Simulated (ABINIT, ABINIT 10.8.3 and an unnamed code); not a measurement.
## Do two plane-wave codes agree on InF3 (R-3c)?

Aim: repeat a many-body step on InF3 (R-3c) in a second program.

Main program and level: ABINIT 10.8.3 and the unnamed code; LDA and many-body steps on it, plane waves.

### Step 1. The structure

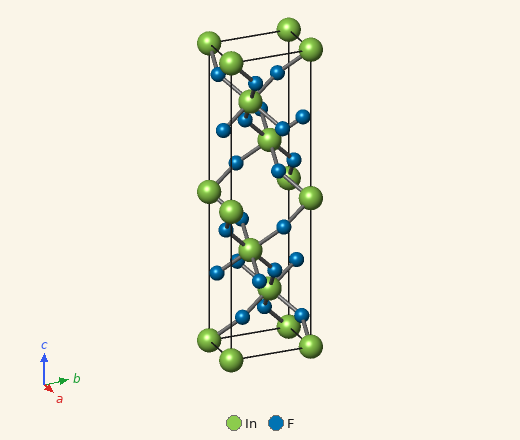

The cell as given, slightly off an axis (indium green, fluorine blue). This picture shows the conventional cell, with its axes. Bonds to atoms that aren't drawn are left out. Some periodic images of atoms are drawn too.

The cell and positions are those that the Materials Project relaxed with its own functionals (PBE, PBE+U or r2SCAN), kept fixed.

### Step 2. Empty states on the mesh, 2×2×2 mesh, 243 bands

This step: ABINIT 10.8.3; DFT, LDA, plane waves, norm-conserving pseudopotentials.

The sums over transitions need many empty states on a uniform mesh; this step solves for them.

File run.abi:

```
acell 3*1.0 Angstrom
rprim 
  2.602141182914 1.502346912402 4.907506134507
  -2.602141182914 1.502346912402 4.907506134507
  0.000000000000 -3.004693824873 4.907506134486
ntypat 2
znucl 49 9
natom 8
typat 1 1 2 2 2 2 2 2
xred 
  0.500000000000 0.500000000000 0.500000000000
  -0.000000000000 0.000000000000 0.000000000000
  0.395709220000 0.750000000000 0.104290780000
  0.750000000000 0.104290780000 0.395709220000
  0.895709220000 0.604290780000 0.250000000000
  0.250000000000 0.895709220000 0.604290780000
  0.604290780000 0.250000000000 0.895709220000
  0.104290780000 0.395709220000 0.750000000000
pp_dirpath "pseudos"
pseudos "In.upf, F.upf"
ecut 36
ngkpt 2 2 2
nshiftk 1
shiftk 0 0 0
kptopt 1
chksymbreak 0
iscf -2
irdden 1
istwfk *1
nband 243
nbdbuf 22
tolwfr 1e-09
nstep 60
prtvol 0
indata_prefix "in"
outdata_prefix "out"
tmpdata_prefix "tmp"
```

Launch:

```bash
OMP_NUM_THREADS=1 mpirun -n 4 abinit run.abi > log
```

Numbers of over 12 decimals in the logs are rounded to 6 here.

Log:

```text
.Version 10.8.3 of ABINIT. v10.8.2 released Aug 2026.

 Symmetries : space group R-3 c (#167); Bravais hR (rhombohedral)
[... echo of the input left out ...]
== DATASET  1 ==================================================================
-   mpi_nproc: 4, omp_nthreads: 1 (-1 if OMP is not activated)

--- !DatasetInfo
iteration_state: {dtset: 1, }
dimensions: {natom: 8, nkpt: 4, mband: 243, nsppol: 1, nspinor: 1, nspden: 1, mpw: 8026, }
cutoff_energies: {ecut:  36.0, pawecutdg:  -1.0, }
[...]
2.92847    2.93169    2.93169    2.96183    2.96248    2.97519    2.97597    2.98234
   2.99770    2.99771    3.00620    3.00620    3.01355    3.01357    3.04671    3.04677
   3.05498    3.05558    3.05599
 prteigrs : prtvol=0 or 1, do not print more k-points.

== END DATASET(S) ==============================================================
================================================================================

 -outvars: echo values of variables after computation  --------
            nband         243
             nkpt           4
          spgroup         167
 [... the other variables as echoed above ...]

 Calculation completed.
```

Elapsed: 3 min, on 4 MPI ranks of Arm Neoverse N1, shared host; peak memory 0.55 GiB.

This step gave:

```yaml
gap: 3.997 eV
k_of_the_valence_top: 0.5, 0.5, 0
k_of_the_conduction_bottom: 0, 0, 0
least_direct_gap: 4.029 eV
k_points_computed: 4
lowest_point_of_the_top_converged_band_above_the_valence_top: 78.8983 eV
```

On this mesh the gap is 3.997 eV.

The density comes from a self-consistent run that is not shown.

### Step 3. Screening, 2×2×2 mesh, 110 bands, screening to 114.3 eV

The RPA dielectric matrix is built and inverted for each q.

This step: RPA screening on LDA, plane waves, norm-conserving pseudopotentials.

run.abi: that of step 2 with these lines changed.

```diff
@@ -26,10 +26,11 @@
 chksymbreak 0
-iscf -2
-irdden 1
 istwfk *1
-nband 243
-nbdbuf 22
-tolwfr 1e-09
-nstep 60
-prtvol 0
+occopt 1
+irdwfk 1
+optdriver 3
+nband 110
+ecuteps 4.2
+inclvkb 2
+awtr 1
+symchi 1
 indata_prefix "in"
```

Log:

```text
.Version 10.8.3 of ABINIT. v10.8.2 released Aug 2026.

 Symmetries : space group R-3 c (#167); Bravais hR (rhombohedral)
[... echo of the input left out ...]
== DATASET  1 ==================================================================
-   mpi_nproc: 4, omp_nthreads: 1 (-1 if OMP is not activated)

--- !DatasetInfo
iteration_state: {dtset: 1, }
dimensions: {natom: 8, nkpt: 4, mband: 110, nsppol: 1, nspinor: 1, nspden: 1, mpw: 8026, }
cutoff_energies: {ecut:  36.0, pawecutdg:  -1.0, }
electrons: {nelect:   6.80000000E+01, charge:   0.00000000E+00, occopt:   1.00000000E+00, tsmear:   1.00000000E-02, }

 SCREENING: Calculation of the susceptibility and dielectric matrices

 Based on a program developped by R.W. Godby, V. Olevano, G. Onida, and L. Reining.
 Incorporated in ABINIT by V. Olevano, G.-M. Rignanese, and M. Torrent.
.Using double precision arithmetic ; gwpc =  8

[... cell and pseudopotentials left out ...]
--------------------------------------------------------------------------------

 ==== K-mesh for the wavefunctions ====
 Number of points in the irreducible wedge :     4
[... list of points left out ...]
 Together with 12 symmetry operations and time-reversal symmetry
 yields     8 points in the full Brillouin Zone.

 ==== Q-mesh for the screening function ====
 Number of points in the irreducible wedge :     4
[... list of points left out ...]
 Together with 12 symmetry operations and time-reversal symmetry
 yields     8 points in the full Brillouin Zone.

 setmesh: FFT mesh size selected  =    40x   40x   40
          total number of points  =        64000

 vcoul_init : cutoff-mode = AUXILIARY_FUNCTION
 q-points for optical limit:   1
     1)      0.000010    0.000020    0.000030

- screening: taking advantage of time-reversal symmetry
- Maximum band index for partially occupied states nbvw = 34
- Remaining bands to be divided among processors   nbcw = 76
- Number of bands treated by each node ~19

 Number of electrons calculated from density =   68.0000; Expected =   68.0000
 average of density, n =  0.087539
 r_s =    1.3971
 omega_plasma =   28.5401 [eV]

 calculating chi0 at frequencies [eV] :
  1    0.000000E+00    0.000000E+00
  2    0.000000E+00    2.854008E+01

--------------------------------------------------------------------------------
  q-point number  1        q = ( 0.000000, 0.000000, 0.000000) [r.l.u.]
--------------------------------------------------------------------------------
[... chi0 elements left out ...]
 For q-point:  0.000010 0.000020 0.000030
  dielectric constant =   2.4482
  dielectric constant without local fields =   2.5713

  Average fulfillment of the sum rule on Im[epsilon] for q-point    1 :     37.19  [%]
[... wings left out ...]
  q-point number  2        q = ( 0.500000, 0.000000, 0.000000) [r.l.u.]
--------------------------------------------------------------------------------
[... chi0 elements left out ...]
  Average fulfillment of the sum rule on Im[epsilon] for q-point    2 :     44.15  [%]

 [... 2 further q-points ...]
```

Elapsed: 60 s, on 4 MPI ranks; peak memory 1.5 GiB; 4 min of CPU time.

This step gave:

- ε∞ with local fields, on this mesh, along the program's q direction: 2.448
- the same without local fields: 2.571
- plasma frequency: 28.54 eV
- plane waves in the screening matrix: 327

Local fields lower ε∞ by 5 %. On a Γ-centred mesh this coarse the value itself is usually too large, while a short band sum pulls it down.

### Step 4. ABINIT, norm-conserving, Godby-Needs plasmon pole

The self-energy is evaluated for the states that the input lists, and the levels follow from it, in one-shot runs by the linearised quasiparticle equation.

This step: G0W0 on LDA, plane waves, norm-conserving pseudopotentials.

run.abi: that of step 3 with these lines changed.

```diff
@@ -29,8 +29,17 @@
 irdwfk 1
-optdriver 3
+optdriver 4
 nband 110
+gwcalctyp 0
+ecutsigx 36
+symsigma 1
+nkptgw 2
+kptgw 
+  0.5000000000 0.5000000000 0.0000000000
+  0.0000000000 0.0000000000 0.0000000000
+bdgw 
+  33 36
+  33 36
 ecuteps 4.2
-inclvkb 2
-awtr 1
-symchi 1
+irdscr 1
+ppmodel 1
 indata_prefix "in"
```

Log:

```text
.Version 10.8.3 of ABINIT. v10.8.2 released Aug 2026.

 Symmetries : space group R-3 c (#167); Bravais hR (rhombohedral)
[... echo of the input left out ...]
== DATASET  1 ==================================================================
-   mpi_nproc: 4, omp_nthreads: 1 (-1 if OMP is not activated)

--- !DatasetInfo
iteration_state: {dtset: 1, }
dimensions: {natom: 8, nkpt: 4, mband: 110, nsppol: 1, nspinor: 1, nspden: 1, mpw: 8026, }
cutoff_energies: {ecut:  36.0, pawecutdg:  -1.0, }
electrons: {nelect:   6.80000000E+01, charge:   0.00000000E+00, occopt:   1.00000000E+00, tsmear:   1.00000000E-02, }

 SIGMA: Calculation of the GW corrections

 Based on a program developped by R.W. Godby, V. Olevano, G. Onida, and L. Reining.
 Incorporated in ABINIT by V. Olevano, G.-M. Rignanese, and M. Torrent.
.Using double precision arithmetic ; gwpc =  8

[... cell and pseudopotentials left out ...]
--------------------------------------------------------------------------------

 ==== K-mesh for the wavefunctions ====
 Number of points in the irreducible wedge :     4
[... list of points left out ...]
 Together with 12 symmetry operations and time-reversal symmetry
 yields     8 points in the full Brillouin Zone.

 ==== Q-mesh for screening function ====
 Number of points in the irreducible wedge :     4
[... list of points left out ...]
 Together with 12 symmetry operations and time-reversal symmetry
 yields     8 points in the full Brillouin Zone.

 vcoul_init : cutoff-mode = AUXILIARY_FUNCTION
 q-points for optical limit:   1
     1)      0.000010    0.000020    0.000030
 setmesh: FFT mesh size selected  =    60x   60x   60
          total number of points  =       216000

 Number of electrons calculated from density =   68.0000; Expected =   68.0000
 average of density, n =  0.087539
 r_s =    1.3971
 omega_plasma =   28.5401 [eV]

 === KS Band Gaps ===
  >>>> For spin  1
   Minimum direct gap =   4.0295 [eV], located at k-point      :   0.0000  0.0000  0.0000
   Fundamental gap    =   3.9974 [eV], Top of valence bands at :   0.5000  0.5000  0.0000
                                       Bottom of conduction at :   0.0000  0.0000  0.0000
 SIGMA fundamental parameters:
 PLASMON POLE MODEL  1
 number of plane-waves for SigmaX                 7987
 number of plane-waves for SigmaC and W            327
 number of plane-waves for wavefunctions          7987
 number of bands                                   110
 number of independent spin polarizations            1
 number of spinorial components                      1
 number of k-points in IBZ                           4
 number of q-points in IBZ                           4
 number of symmetry operations                      12
 number of k-points in BZ                            8
 number of q-points in BZ                            8
 number of frequencies for dSigma/dE                 9
 frequency step for dSigma/dE [eV]                0.25
 number of omega for Sigma on real axis              0
 max omega for Sigma on real axis  [eV]           0.00
 zcut for avoiding poles [eV]                     0.10

 EPSILON^-1 parameters (SCR file):
 dimension of the eps^-1 matrix on file            327
 dimension of the eps^-1 matrix used               327
 number of plane-waves for wavefunctions          7987
 number of bands                                   110
 number of q-points in IBZ                           4
 number of frequencies                               2
 number of real frequencies                          1
 number of imag frequencies                          1

 matrix elements of self-energy operator (all in [eV])

 Perturbative Calculation

--- !SelfEnergy_ee
iteration_state: {dtset: 1, }
kpoint     : [   0.500,    0.500,    0.000, ]
spin       : 1
KS_gap     :    6.522
QP_gap     :   10.132
Delta_QP_KS:    3.610
data: !SigmaeeData |
     Band     E0 <VxcDFT>   SigX SigC(E0)      Z dSigC/dE  Sig(E)    E-E0       E
       33  -1.587 -23.082 -29.140   5.080   0.808  -0.238 -23.872  -0.790  -2.377
       34  -1.436 -22.746 -29.817   5.539   0.800  -0.250 -23.971  -1.225  -2.662
       35   5.086 -17.412 -12.350  -2.270   0.854  -0.171 -15.028   2.384   7.470
       36   6.633 -18.272 -12.582  -2.549   0.848  -0.180 -15.609   2.662   9.296

--- !SelfEnergy_ee
iteration_state: {dtset: 1, }
kpoint     : [   0.000,    0.000,    0.000, ]
spin       : 1
KS_gap     :    4.030
QP_gap     :    7.222
Delta_QP_KS:    3.192
data: !SigmaeeData |
     Band     E0 <VxcDFT>   SigX SigC(E0)      Z dSigC/dE  Sig(E)    E-E0       E
       33  -1.468 -22.631 -29.821   5.583   0.799  -0.251 -23.915  -1.284  -2.752
       34  -1.468 -22.631 -29.821   5.583   0.799  -0.251 -23.915  -1.284  -2.752
       35   2.561 -14.346  -9.831  -2.319   0.869  -0.151 -12.437   1.908   4.470
       36   7.966 -19.069 -12.845  -2.794   0.839  -0.191 -16.190   2.879  10.845

== END DATASET(S) ==============================================================
================================================================================

 -outvars: echo values of variables after computation  --------
           etotal      0.0000000000E+00
            nband         110
             nkpt           4
          spgroup         167
 [... the other variables as echoed above ...]

 Calculation completed.
```

Wall time 17 s (4 MPI ranks); peak memory 1.1 GiB; 66 s of CPU time.

Numbers from this step:

- G0W0 gap on the points computed: 6.847 eV
- starting gap on the mesh: 3.997 eV
- k of the valence top: 0.5, 0.5, 0
- k of the conduction bottom: 0, 0, 0
- Z at the valence top: 0.808
- Z at the conduction bottom: 0.869
- least direct G0W0 gap on the computed points: 7.222 eV

The gap on the mesh goes from 4.00 eV to 6.85 eV, a correction of +2.85 eV.

### Step 5. Screening, 2×2×2 mesh, 110 bands, screening to 114.3 eV

This step: RPA screening on LDA, plane waves, norm-conserving pseudopotentials.

run.abi: that of step 4 with these lines changed.

```diff
@@ -29,17 +29,14 @@
 irdwfk 1
-optdriver 4
+optdriver 3
 nband 110
-gwcalctyp 0
-ecutsigx 36
-symsigma 1
-nkptgw 2
-kptgw 
-  0.5000000000 0.5000000000 0.0000000000
-  0.0000000000 0.0000000000 0.0000000000
-bdgw 
-  33 36
-  33 36
 ecuteps 4.2
-irdscr 1
-ppmodel 1
+inclvkb 2
+awtr 1
+symchi 1
+gwcalctyp 2
+nfreqre 16
+freqremax 40 eV
+nfreqim 8
+spmeth 1
+nomegasf 120
 indata_prefix "in"
```

Log:

```text
.Version 10.8.3 of ABINIT. v10.8.2 released Aug 2026.

 Symmetries : space group R-3 c (#167); Bravais hR (rhombohedral)
[... echo of the input left out ...]
== DATASET  1 ==================================================================
-   mpi_nproc: 4, omp_nthreads: 1 (-1 if OMP is not activated)

--- !DatasetInfo
iteration_state: {dtset: 1, }
dimensions: {natom: 8, nkpt: 4, mband: 110, nsppol: 1, nspinor: 1, nspden: 1, mpw: 8026, }
cutoff_energies: {ecut:  36.0, pawecutdg:  -1.0, }
electrons: {nelect:   6.80000000E+01, charge:   0.00000000E+00, occopt:   1.00000000E+00, tsmear:   1.00000000E-02, }

 SCREENING: Calculation of the susceptibility and dielectric matrices

 Based on a program developped by R.W. Godby, V. Olevano, G. Onida, and L. Reining.
 Incorporated in ABINIT by V. Olevano, G.-M. Rignanese, and M. Torrent.
.Using double precision arithmetic ; gwpc =  8

[... cell and pseudopotentials left out ...]
--------------------------------------------------------------------------------

 ==== K-mesh for the wavefunctions ====
 Number of points in the irreducible wedge :     4
[... list of points left out ...]
 Together with 12 symmetry operations and time-reversal symmetry
 yields     8 points in the full Brillouin Zone.

 ==== Q-mesh for the screening function ====
 Number of points in the irreducible wedge :     4
[... list of points left out ...]
 Together with 12 symmetry operations and time-reversal symmetry
 yields     8 points in the full Brillouin Zone.

 setmesh: FFT mesh size selected  =    40x   40x   40
          total number of points  =        64000

 vcoul_init : cutoff-mode = AUXILIARY_FUNCTION
 q-points for optical limit:   1
     1)      0.000010    0.000020    0.000030

- screening: taking advantage of time-reversal symmetry
- Maximum band index for partially occupied states nbvw = 34
- Remaining bands to be divided among processors   nbcw = 76
- Number of bands treated by each node ~19

 Number of electrons calculated from density =   68.0000; Expected =   68.0000
 average of density, n =  0.087539
 r_s =    1.3971
 omega_plasma =   28.5401 [eV]

 calculating chi0 at frequencies [eV] :
  1    0.000000E+00    0.000000E+00
  2    2.666667E+00    0.000000E+00
  3    5.333333E+00    0.000000E+00
[...]
23    0.000000E+00    7.268661E+01
 24    0.000000E+00    1.023435E+02

--------------------------------------------------------------------------------
  q-point number  1        q = ( 0.000000, 0.000000, 0.000000) [r.l.u.]
--------------------------------------------------------------------------------
[... chi0 elements left out ...]
  [... further frequencies ...]

 No. of calculated frequencies >  15, stop printing
 For q-point:  0.000010 0.000020 0.000030
  dielectric constant =   2.4500
  dielectric constant without local fields =   2.5732

  Average fulfillment of the sum rule on Im[epsilon] for q-point    1 :     37.19  [%]
[... wings left out ...]
  q-point number  2        q = ( 0.500000, 0.000000, 0.000000) [r.l.u.]
--------------------------------------------------------------------------------
[... chi0 elements left out ...]
  [... further frequencies ...]

 No. of calculated frequencies >  15, stop printing
  Average fulfillment of the sum rule on Im[epsilon] for q-point    2 :     44.15  [%]

 [... 2 further q-points ...]
```

Elapsed: 72 s, on 4 MPI ranks; peak memory 2.2 GiB; 4.8 min of CPU time.

This step gave:

| Item | Value |
| --- | --- |
| ε∞ with local fields, on this mesh, along the program's q direction | 2.45 |
| the same without local fields | 2.573 |
| plasma frequency | 28.54 eV |
| plane waves in the screening matrix | 327 |

(Part 1 of 3 ends here.)

[Paths, hosts, dates, memory and timing lines, banners, echoed tables and standing remarks are left out of the program output.]

[Logs are printed without paths, hosts, clocks, repeated set-up lines and the standing remarks that a program may print on its own settings, such as how far it seeks lower states.]

[Runs of the session that timed out or met a known fault of the program may be left out.]

[Hosts, paths, dates, database ids (printed as entryN), source tags and the programs' standing remarks are cut or masked in the printed files.]

[G0W0 gaps are taken among the corrected bands and points alone; a level outside them can change the order at an edge.]

[Where the unnamed code stands beside ABINIT at settings called matched, ABINIT's density can come from a denser mesh and the files from another edition; pairs whose starting gaps differed by over 0.03 eV were left out, so agreement reads better than it is.]
